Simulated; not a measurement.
Run report: La2O3 (charge −1), single-point calculation

The run: single-point calculation of La2O3, charge −1, multiplicity 2. Method and program: UHF-MP2, frozen core/def2-TZVPD.

The geometry comes from this level: PBE0-D4/def2-SVPD.

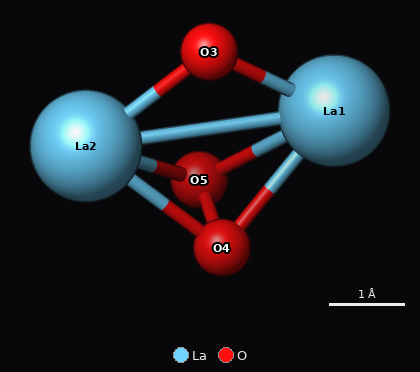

**Figure 1.** The input geometry (ball-and-stick view, seen at a tilt; atoms are numbered from 1 in the order of the input). Sticks mark near contacts.

## Input file
```yaml
crystal:
  periodic: [false, false, false]
  atoms:
    - {symbol: La, position_ang: [-0.066184, -1.097488, -1.343509]}
    - {symbol: La, position_ang: [0.451427, 1.406097, 0.910918]}
    - {symbol: O, position_ang: [0.978492, 0.784435, -1.095452]}
    - {symbol: O, position_ang: [-0.102144, -0.902650, 1.026438]}
    - {symbol: O, position_ang: [-1.261591, -0.190394, 0.501605]}
basis:
  gaussian: {orbitals: def2-TZVPD, initial_orbitals: start.molden}
total_charge: -1
magnetization: {spin_polarized: true, initial_magnetization: 1}
correlation: {method: mp2}
scf: {omitted_lower_state_checks: [starts]}
output: {orbitals: {seedname: orbitals}}
```

Run on 4 threads of Intel Xeon @ 2.50GHz, 180 GiB of memory available, shared host.

Launched with:
```bash
dft run in.yaml --threads 4 --pin off --events-out ev --progress --plain --max-ram 4787MiB
```

## Output
```
Functional definition: HF
  name "HF"
  cite "Fock, Z. Phys. 61, 126 (1930) doi:10.1007/BF01340294"
  parent pbe
  exchange = exact_x
  correlation = 0
these checks for a lower state are left out or cut short: starts
1470 factors; integrals over basis functions are off by at most 4.8e-4 eV
mean field evaluation 1: about -7810.0836 eV, gradient 1.9e1 eV
mean field evaluation 2: about -7811.4113 eV, gradient 1.7e0 eV
mean field evaluation 4: about -7811.5993 eV, gradient 8.3e-1 eV
mean field evaluation 8: about -7811.9035 eV, gradient 1.6e-1 eV
mean field evaluation 16: about -7811.9053 eV, gradient 2.7e-6 eV
mean field -7811.90533203 eV, -287.0822258524 hartree, gradient 2.7e-6 eV, S^2 1.591332; 0 other end points of the search recorded, 0 dependent functions left out
3 core orbitals not correlated: weight in the atoms' cores, before any rotation towards them, 1.000 or more for the frozen orbitals, at most 0.000 for the correlated occupied ones
reference -7811.90533203 eV, -287.0822258524 hartree; 21, 20 occupied and 182, 183 virtual orbitals, 1470 factors
second order -31.61278631 eV of doubles, -0.00000000 eV of singles
Total energy: -7843.51811834 eV, -288.2439743215 hartree
Checks for a lower state left out: starts
```

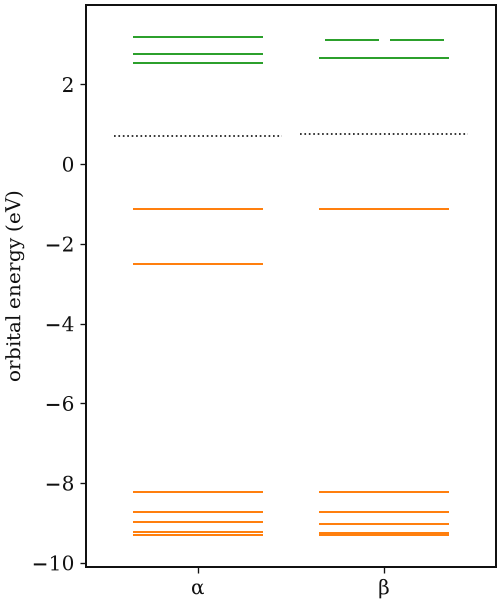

**Figure 2.** Orbital energies near the frontier for α and β spins; the dotted line parts filled from empty levels, and levels within 0.02 eV of each other stand side by side. α: highest filled −1.13 eV, lowest empty 2.53 eV, 3.66 eV apart; β: highest filled −1.13 eV, lowest empty 2.67 eV, 3.80 eV apart.

## Results in brief

```tsv
quantity	value
outcome	converged
total energy	−7843.5181 eV
mean-field energy	−7811.9053 eV
⟨S²⟩	1.591
SCF solution under orbital rotations	stable
HOMO (either spin)	−1.13 eV
LUMO (either spin)	2.53 eV
wall time	18 s (CPU time 54 s)
peak memory	0.59 GiB
```

## Notes

⟨S²⟩ is 1.59 against 0.75 for a pure state: the solution is spin-contaminated.
